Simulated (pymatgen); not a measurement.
# Which form of CsHO?

CsHO is shown here in two structures: orthorhombic Cmc2₁ with a = 4.322 Å, b = 11.383 Å and c = 4.504 Å, and orthorhombic P2₁2₁2₁ with a = 4.413 Å, b = 4.469 Å and c = 13.189 Å; both cells were computed by DFT. Both X-ray powder patterns were calculated from the crystal structure from 10° to 45° for Cu Kα radiation (1.5418 Å) (kinematic theory, neutral, spherical atoms, B factors of 0.9 to 2.1 Å²). Lines under 0.5 % of the strongest are left out.

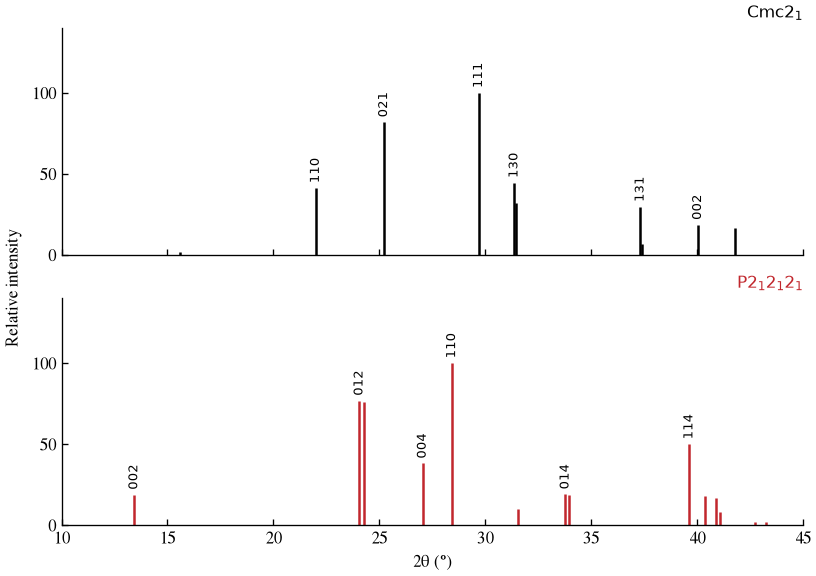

A line at 29.70° (100 %) points to Cmc2₁: P2₁2₁2₁ has none within 0.6° of it. A line at 28.43° (100 %) points to P2₁2₁2₁: Cmc2₁ has none within 0.6° of it. The Cmc2₁ form takes 18.5 Å³ an atom, the P2₁2₁2₁ form 21.7 Å³. The simulation doesn't tell which of the two is stable.

Run times and hardware (pymatgen, X-ray powder pattern, CsHO): 2 runs, 1.3 to 1.4 s each, on 1 thread of Arm Neoverse V1, shared host.
